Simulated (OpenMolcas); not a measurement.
# Run report: Ti²⁺, multiconfigurational calculation

Ti²⁺, among 6 point charges of −2 e at 2.14 Å, octahedron (Oh), whose field is part of the energies. Computed at this level: state-averaged CASSCF, active space 2 electrons in the shell 3d, basis ANO-RCC-VDZP, DKH2 scalar Hamiltonian, spin-orbit coupling by RASSI with atomic mean-field integrals (OpenMolcas).

### Results in brief

- outcome: converged
- energy of the lowest spin-free term: −858.03312 hartree
- energy of the lowest spin-orbit level: −858.03351 hartree
- largest spread among components of a term: 0.0 cm⁻¹
- hardware: 1 thread of Arm Neoverse V1, 24 GiB of memory available, shared host
- wall time: 6.4 s

### Remarks

Without dynamic correlation the splittings between terms come out too large, often by 20 to 50 %. Caveats: point charges lack covalency, field too small at true ligand charges.

### Input file
```
&GATEWAY
Coord
1

Ti 0.0 0.0 0.0
Basis=ANO-RCC-VDZP
Group=XYZ
NoMove
AngMom=0.0 0.0 0.0
AMFI
XField
3 Angstrom 0
2.140000 0.000000 0.000000 -2.000000
0.000000 2.140000 0.000000 -2.000000
0.000000 0.000000 2.140000 -2.000000
&SEWARD
&RASSCF
FileOrb=start.orb
Symmetry=1
Spin=3
nActEl=2 0 0
Inactive=3 6
Ras2=5 0
CIRoot=10 10 1
SDav=10
CIMx=300
Iter=120 100
PrWF=0.3
OrbListing=Nothing
MaxOrb=0
>>> COPY $Project.JobIph JOB001
&RASSCF
FileOrb=start.orb
Symmetry=1
Spin=1
nActEl=2 0 0
Inactive=3 6
Ras2=5 0
CIRoot=15 15 1
SDav=15
CIMx=300
Iter=120 100
PrWF=0.3
OrbListing=Nothing
MaxOrb=0
>>> COPY $Project.JobIph JOB002
&RASSI
NrOfJobIphs=2 10 15
1 2 3 4 5 6 7 8 9 10
1 2 3 4 5 6 7 8 9 10 11 12 13 14 15
IphNames
JOB001
JOB002
EJob
SpinOrbit
DIPRint=1.0
SOCoupling=1000.0
Subsets=2
Property=9
'ANGMOM' 1 'ANGMOM' 2 'ANGMOM' 3 'MLTPL  1' 1 'MLTPL  1' 2 'MLTPL  1' 3
'AMFI' 1 'AMFI' 2 'AMFI' 3
SOProperty=3
'ANGMOM' 1 'ANGMOM' 2 'ANGMOM' 3
```

The file start.orb holds starting orbitals from an earlier step. A driver script formed the levels outside the program, from RASSI's spin-orbit matrix and the active-space energies, averaged over the components of each term or state.

Command:
```bash
OMP_NUM_THREADS=1 MOLCAS_MEM=1689 MOLCAS_PROJECT=a pymolcas a.inp > a.log  # once for each step of the input, in one work folder
```

### Output (extracts)
```
--- SEWARD ---
Basis set label: TI.ANO-RCC...5S4P2D1F.

      Electronic valence basis set:
      ------------------
      Associated Effective Charge  22.000000 au
      Associated Actual Charge     22.000000 au
      Nuclear Model: Point charge

      Shell  nPrim  nBasis  Cartesian Spherical Contaminant
         s      21       5        X
         p      15       4        X
         d      10       2                 X
         f       6       1                 X
                  Relativistic Douglas-Kroll-Hess integrals:
                    - DKH order of Hamiltonian: 2
                    - DKH order of Properties : 0
                  Atomic mean-field integrals
--- RASSCF ---
Wave function specifications:
      -----------------------------

      Number of closed shell electrons          18
      Number of electrons in active shells       2
      Max number of holes in RAS1 space          0
      Max nr of electrons in RAS3 space          0
      Number of inactive orbitals                9
      Number of active orbitals                  5
      Number of secondary orbitals              20
      Spin quantum number                      1.0
      State symmetry                             1
Orbital specifications:
      -----------------------

      Symmetry species                           1   2
                                                ag  au
      Frozen orbitals                            0   0
      Inactive orbitals                          3   6
      Active orbitals                            5   0
      RAS1 orbitals                              0   0
      RAS2 orbitals                              5   0
      RAS3 orbitals                              0   0
      Secondary orbitals                         7  13
      Deleted orbitals                           0   0
      Number of basis functions                 15  19
      Number of CSFs                            10
      Number of root(s) required                10
      Iter CI   SX   CI       RASSCF       Energy    max ROT     max BLB   max BLB  Level Ln srch  Step   QN
          iter iter root      energy       change     param      element    value   shift minimum  type update
 Nr of preliminary CI iterations:   1
        1   1    5    0  -857.97182177    0.00E+00  -8.64E-02    4  10 2 -5.21E-02*  0.62   0.00    SX    NO
        2   1    5    0  -857.98448903   -1.27E-02* -2.82E-02    5  11 2  2.23E-02*  0.66   0.00    SX    NO
        3   1    5    0  -857.98615563   -1.67E-03*  1.40E-02    8  15 1  7.42E-03*  0.66   0.00    SX    NO
        4   1    5    0  -857.98649754   -3.42E-04* -6.32E-03    8  15 1  3.33E-03*  0.66   0.00    SX    NO
        5   1    4    0  -857.98656995   -7.24E-05*  5.32E-03    8  15 1  1.52E-03*  0.66   1.86    LS   YES
        6   1    4    0  -857.98658951   -1.96E-05*  3.12E-04    5  11 2 -4.23E-04*  0.66   1.02    QN   YES
        7   1    4    0  -857.98658981   -2.97E-07*  2.43E-04    5  11 2 -1.54E-04*  0.66   1.78    LS   YES
        8   1    4    0  -857.98658988   -7.07E-08*  9.32E-05    1  10 2 -5.92E-05   0.66   1.00    QN   YES
        9   1    4    0  -857.98658989   -1.43E-08*  1.93E-05    6   9 2  3.37E-05   0.66   1.26    QN   YES
       10   1    3    0  -857.98658989   -1.69E-09  -3.44E-06    6   9 2  8.43E-06   0.66   1.16    QN   YES
      Convergence after 10 iterations
       11   1    3    0  -857.98658989   -7.84E-11  -3.44E-06    6  16 2 -1.13E-06   0.66   1.16    QN   YES
      Natural orbitals and occupation numbers for root  1
      sym 1:   0.065869   0.065869  -0.000000   0.934131   0.934131
      Natural orbitals and occupation numbers for root  2
      sym 1:   0.934142   0.934142   0.065858   0.065858   0.000000
      Natural orbitals and occupation numbers for root  3
      sym 1:   0.933743  -0.000000   0.066257   0.933743   0.066257
::    RASSCF root number  1 Total energy:   -858.03312032
::    RASSCF root number  2 Total energy:   -858.03312032
::    RASSCF root number  3 Total energy:   -858.03312032
::    RASSCF root number  4 Total energy:   -857.99594650
::    RASSCF root number  5 Total energy:   -857.99594650
::    RASSCF root number  6 Total energy:   -857.99594650
::    RASSCF root number  7 Total energy:   -857.94847819
::    RASSCF root number  8 Total energy:   -857.94340676
::    RASSCF root number  9 Total energy:   -857.94340676
::    RASSCF root number 10 Total energy:   -857.94340676
--- RASSCF ---
Wave function specifications:
      -----------------------------

      Number of closed shell electrons          18
      Number of electrons in active shells       2
      Max number of holes in RAS1 space          0
      Max nr of electrons in RAS3 space          0
      Number of inactive orbitals                9
      Number of active orbitals                  5
      Number of secondary orbitals              20
      Spin quantum number                      0.0
      State symmetry                             1
Orbital specifications:
      -----------------------

      Symmetry species                           1   2
                                                ag  au
      Frozen orbitals                            0   0
      Inactive orbitals                          3   6
      Active orbitals                            5   0
      RAS1 orbitals                              0   0
      RAS2 orbitals                              5   0
      RAS3 orbitals                              0   0
      Secondary orbitals                         7  13
      Deleted orbitals                           0   0
      Number of basis functions                 15  19
      Number of CSFs                            15
      Number of root(s) required                15
      Iter CI   SX   CI       RASSCF       Energy    max ROT     max BLB   max BLB  Level Ln srch  Step   QN
          iter iter root      energy       change     param      element    value   shift minimum  type update
 Nr of preliminary CI iterations:   1
        1   1    4    0  -857.93051605    0.00E+00  -1.31E-02    6  13 1 -6.95E-03*  0.66   0.00    SX    NO
        2   1    5    0  -857.93121662   -7.01E-04*  4.45E-03    4  12 2 -7.46E-03*  0.65   0.00    SX    NO
        3   1    5    0  -857.93134829   -1.32E-04* -2.27E-03    4  12 2 -2.77E-03*  0.64   0.00    SX    NO
        4   1    4    0  -857.93137831   -3.00E-05*  1.12E-03    4  12 2 -1.34E-03*  0.64   0.00    SX    NO
        5   1    4    0  -857.93138532   -7.01E-06*  1.05E-03    4  12 2 -6.26E-04*  0.64   1.94    LS   YES
        6   1    4    0  -857.93138747   -2.15E-06* -5.40E-05    4   9 2  5.91E-05   0.64   1.00    QN   YES
        7   1    4    0  -857.93138749   -1.67E-08* -4.86E-05    4   9 2  2.16E-05   0.64   1.74    QN   YES
        8   1    3    0  -857.93138749   -3.89E-09  -1.58E-06    4   9 2 -3.60E-06   0.64   1.01    QN   YES
      Convergence after  8 iterations
        9   1    3    0  -857.93138749   -1.98E-11  -1.58E-06    4   9 2 -1.29E-06   0.64   1.01    QN   YES
      Natural orbitals and occupation numbers for root  1
      sym 1:   0.846930   0.043057   0.000033   1.018615   0.091363
      Natural orbitals and occupation numbers for root  2
      sym 1:   0.080419   0.053963   0.000009   0.886168   0.979442
      Natural orbitals and occupation numbers for root  3
      sym 1:   1.001676   0.000020   0.046839   0.084487   0.866976
::    RASSCF root number  1 Total energy:   -857.98277752
::    RASSCF root number  2 Total energy:   -857.98277752
::    RASSCF root number  3 Total energy:   -857.98277752
::    RASSCF root number  4 Total energy:   -857.98109638
::    RASSCF root number  5 Total energy:   -857.98109638
::    RASSCF root number  6 Total energy:   -857.93381297
::    RASSCF root number  7 Total energy:   -857.93366062
::    RASSCF root number  8 Total energy:   -857.93366062
::    RASSCF root number  9 Total energy:   -857.93366062
::    RASSCF root number 10 Total energy:   -857.92190685
::    RASSCF root number 11 Total energy:   -857.92190685
::    RASSCF root number 12 Total energy:   -857.92190685
::    RASSCF root number 13 Total energy:   -857.88198034
::    RASSCF root number 14 Total energy:   -857.88198034
::    RASSCF root number 15 Total energy:   -857.79581097
--- RASSI ---
SPIN-FREE ENERGIES:
  (Shifted by EMIN (a.u.) =       -858.0331203167)

 SF State       Relative EMIN(au)   Rel lowest level(eV)    D:o, cm**(-1)      L_eff

     1             0.0000000000        0.0000000000              0.0000         2.9
     2             0.0000000000        0.0000000000              0.0000         2.9
     3             0.0000000000        0.0000000000              0.0000         2.9
     4             0.0371738141        1.0115510145           8158.7092         3.0
     5             0.0371738141        1.0115510145           8158.7092         3.0
     6             0.0371738141        1.0115510145           8158.7092         3.0
    11             0.0503427973        1.3698973034          11048.9669         2.7
    12             0.0503427973        1.3698973034          11048.9669         2.7
    13             0.0503427973        1.3698973034          11048.9669         2.7
    14             0.0520239324        1.4156433186          11417.9334         3.0
    15             0.0520239324        1.4156433186          11417.9334         3.0
     7             0.0846421235        2.3032295143          18576.7988         3.0
     9             0.0897135579        2.4412302767          19689.8501         1.1
    10             0.0897135579        2.4412302767          19689.8501         1.1
     8             0.0897135579        2.4412302767          19689.8501         1.1
    16             0.0993073445        2.7022905089          21795.4428         3.5
    17             0.0994596938        2.7064361436          21828.8796         3.5
    18             0.0994596938        2.7064361436          21828.8796         3.5
    19             0.0994596938        2.7064361436          21828.8796         3.5
    20             0.1112134679        3.0262726315          24408.5349         4.0
    21             0.1112134679        3.0262726315          24408.5349         4.0
    22             0.1112134679        3.0262726315          24408.5349         4.0
    23             0.1511399745        4.1127282238          33171.3902         3.2
    24             0.1511399745        4.1127282238          33171.3902         3.2
    25             0.2373093513        6.4575164180          52083.3824         1.5
     Dipole printing threshold changed to   1.00000000E+00
Eigenvalues of complex Hamiltonian:
   -----------------------------------
  (Shifted by EMIN (a.u.) =       -858.0331203167)

 SO State       Relative EMIN(au)   Rel lowest level(eV)    D:o, cm**(-1)     J-value

     1            -0.0003898653        0.0000000000              0.0000         2.1
     2            -0.0003898653        0.0000000000              0.0000         2.2
     3            -0.0003748598        0.0004083207              3.2933         2.1
     4            -0.0003748598        0.0004083207              3.2933         2.2
     5            -0.0003748598        0.0004083207              3.2933         2.2
     6             0.0003528715        0.0202108986            163.0119         2.2
     7             0.0003528715        0.0202108986            163.0119         3.1
     8             0.0003528715        0.0202108986            163.0119         3.1
     9             0.0007202660        0.0302082128            243.6457         3.1
    10             0.0369258446        1.0154121943           8189.8517         2.3
    11             0.0370087156        1.0176672301           8208.0398         2.4
    12             0.0370087156        1.0176672301           8208.0398         2.4
    13             0.0370087156        1.0176672301           8208.0398         2.5
    14             0.0373037951        1.0256967521           8272.8022         2.8
    15             0.0373037951        1.0256967521           8272.8022         2.8
    16             0.0373037951        1.0256967521           8272.8022         2.5
    17             0.0373148388        1.0259972677           8275.2260         2.9
    18             0.0373148388        1.0259972677           8275.2260         2.5
    19             0.0503722662        1.3813079664          11141.0001         2.2
    20             0.0503722662        1.3813079664          11141.0001         2.1
    21             0.0503722662        1.3813079664          11141.0001         2.2
    22             0.0520158828        1.4260330535          11501.7322         2.4
    23             0.0520158828        1.4260330535          11501.7322         2.4
    24             0.0846370327        2.3136997635          18661.2471         2.5
    25             0.0846370327        2.3136997635          18661.2471         2.7
    26             0.0846370327        2.3136997635          18661.2471         2.5
    27             0.0892079876        2.4380817811          19664.4557         0.4
    28             0.0894756856        2.4453662155          19723.2087         0.8
    29             0.0894756856        2.4453662155          19723.2087         0.8
    30             0.0894756856        2.4453662155          19723.2087         1.1
    31             0.0899492364        2.4582521888          19827.1410         1.8
    32             0.0899492364        2.4582521888          19827.1410         1.8
    33             0.0899492364        2.4582521888          19827.1410         1.1
    34             0.0899614929        2.4585857070          19829.8310         2.0
    35             0.0899614929        2.4585857070          19829.8310         1.1
    36             0.0993306281        2.7135328636          21886.1185         2.8
    37             0.0994916260        2.7179138386          21921.4535         2.7
    38             0.0994916260        2.7179138386          21921.4535         2.9
    39             0.0994916260        2.7179138386          21921.4535         2.6
    40             0.1112164573        3.0369627526          24494.7565         3.3
    41             0.1112164573        3.0369627526          24494.7565         2.3
Weights of the five most important spin-orbit-free states for each spin-orbit state.

 SO State  Total energy (au)           Spin-free states, spin, and weights
 -------------------------------------------------------------------------------------------------------
    1        -0.000390       3 1.0  0.6658    2 1.0  0.1794    1 1.0  0.1541    6 1.0  0.0003    4 1.0  0.0002
    2        -0.000390       1 1.0  0.5121    2 1.0  0.4868    3 1.0  0.0004    5 1.0  0.0003    4 1.0  0.0002
    3        -0.000375       2 1.0  0.4988    3 1.0  0.4934    1 1.0  0.0075    4 1.0  0.0001    5 1.0  0.0001
    4        -0.000375       1 1.0  0.4980    3 1.0  0.4630    2 1.0  0.0387    6 1.0  0.0001    4 1.0  0.0001
    5        -0.000375       1 1.0  0.4943    2 1.0  0.4621    3 1.0  0.0433    6 1.0  0.0001    5 1.0  0.0001
    6         0.000353       3 1.0  0.4922    2 1.0  0.4879    1 1.0  0.0196    5 1.0  0.0001    4 1.0  0.0001
    7         0.000353       3 1.0  0.4992    1 1.0  0.4884    2 1.0  0.0122    6 1.0  0.0001    5 1.0  0.0001
    8         0.000353       2 1.0  0.4997    1 1.0  0.4917    3 1.0  0.0084    6 1.0  0.0001    4 1.0  0.0001
    9         0.000720       1 1.0  0.3333    3 1.0  0.3333    2 1.0  0.3333   16 0.0  0.0000   10 1.0  0.0000
   10         0.036926       5 1.0  0.3333    6 1.0  0.3333    4 1.0  0.3333   11 0.0  0.0000   13 0.0  0.0000
   11         0.037009       6 1.0  0.4982    5 1.0  0.4949    4 1.0  0.0038   11 0.0  0.0017   13 0.0  0.0008
   12         0.037009       6 1.0  0.4983    4 1.0  0.4949    5 1.0  0.0037   13 0.0  0.0018   11 0.0  0.0009
```

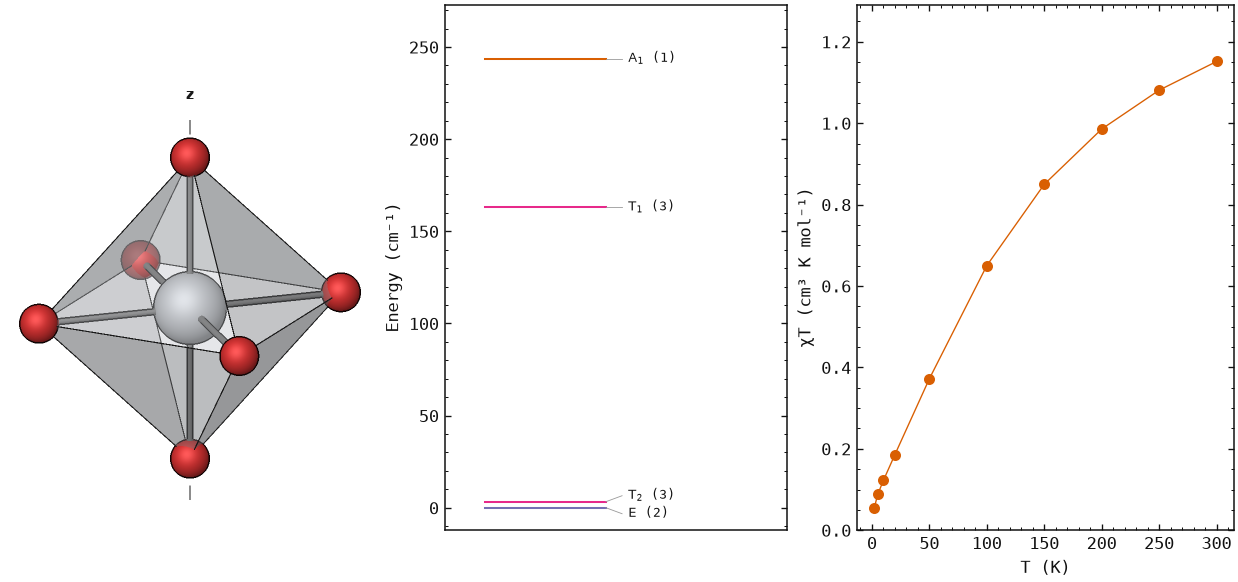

Ti²⁺ (3d²) among 6 point charges of −2 e at 2.14 Å, arranged as: octahedron (Oh), with its levels and susceptibility. Labels give the representation in O, Td, D4 or D3 as the site allows (double group for half-integer spin) where it could be assigned and, in brackets, the degeneracy; spin-free states, where drawn, share the zero of the spin-orbit levels. Powder susceptibility by Van Vleck's formula. The ground level is E, doubly degenerate, 100 % from states of spin multiplicity 3. Its principal g values are all close to zero. The next level lies at 3.3 cm⁻¹ (T₂). χT is 0.0541 cm³ K mol⁻¹ at 2 K and 1.15 at 300 K, an effective moment of 3.04 μB.
